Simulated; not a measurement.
## SrVO3 (Pm-3m): vibrational entropy S against temperature, fitted and tested on a withheld row

System: SrVO3 (Pm-3m), 1 Sr, 1 V and 3 O in the cell. Cell as run: a = 3.810, b = 3.810, c = 3.810 Å, angles 90.0, 90.0, 90.0°, 5 atoms. From the study “SrVO3 (Pm-3m): phonons and vibrational spectra”.

Method: DFT PBEsol, scalar-relativistic, plane waves, PAW; PAW set soft_1. Settings shared by all rows: cutoff 420 eV, 12×12×12 k-mesh, 4×4×4 q-mesh, Gaussian occupations, smearing width 0.15 eV, PAW set soft 1. Some magnetic starts kept moments in single points, but the one carried on lost them, and the others were not relaxed, so the runs shown are non-magnetic; if the real compound is magnetic, its cell and modes can differ much. The phonon runs are without spin polarisation, although the cell has an odd electron count. These are harmonic frequencies at zero temperature: anharmonic shifts, linewidths and thermal expansion are left out.

Harmonic thermodynamic functions per atom, from the density of states. Interpolated from a 4×4×4 q mesh.

The table, with one value held back:

```csv
temperature (K),vibrational entropy S (J/mol-atom/K)
0,0.00
50,0.94
100,4.37
200,12.38
300,19.54
400,25.47
500,30.41
600,34.61
700,38.23
800,41.42
900,44.26
1000,?
```

Fit the rows given and predict the vibrational entropy S at temperature = 1000 K.

**Law.** At high temperature the harmonic entropy is S = 3R [ln(T/θ₀) + 1] + b/T², with kθ₀ the geometric mean of ħω, so S − 3R ln T is a straight line in 1/T² (3R = 24.943 J/(mol K), T in K). Only rows from 300 K up are used. In symbols, S − 3R ln T = c0 + c1 (10⁴/T²), with vibrational entropy S in J/mol-atom/K.

**Fit.** Least squares on 7 rows: the means are 0.0413953 for 10⁴/T² and -124.596 for S − 3R ln T; the sums about the means are Sxx = 0.00744136 and Sxy = 0.202413. So c1 = Sxy/Sxx = 27.201 and c0 = -124.596 − c1 × 0.0413953 = -125.722.

```csv
temperature (K),10⁴/T²,S − 3R ln T,computed,fit,computed − fit
300,0.11111,-122.7317,19.54,19.572,-0.032
400,0.0625,-123.9775,25.47,25.426,0.044
500,0.04,-124.6035,30.41,30.379,0.031
600,0.027778,-124.9512,34.61,34.595,0.015
700,0.020408,-125.1762,38.23,38.239,-0.009
800,0.015625,-125.3169,41.42,41.440,-0.020
900,0.012346,-125.4149,44.26,44.289,-0.029
```

The intercept is 3R (1 − ln θ₀), so θ₀ = exp(1 − c0/3R) = 420 K, or 292 cm⁻¹.

**Prediction.** At temperature = 1000 K, 10⁴/T² = 0.01, the fit gives S − 3R ln T = -125.4500, so the law predicts 46.853 J/mol-atom/K. The computed value is 46.82 J/mol-atom/K, 0.033 below the prediction (0.1 % of it). The row lies beyond the fitted rows, so this is an extrapolation.

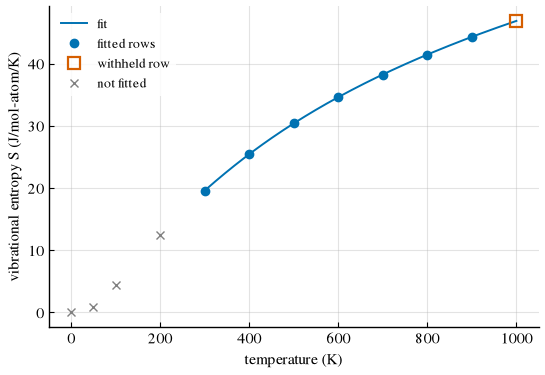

The rows, the fitted law and the withheld row.

The run (DFPT phonons, PBEsol, SrVO3, 5 atoms, k-mesh 12×12×12, cutoff 420 eV, q-mesh 4×4×4) took 26 min on 4 threads of Arm Neoverse V2, shared host.

[Logs are printed without paths, hosts, clocks, repeated set-up lines and the standing remarks that a program may print on its own settings, such as how far it seeks lower states.]

[Hosts, paths, dates, database ids (printed as entryN), source tags and the programs' standing remarks are cut or masked in the printed files.]
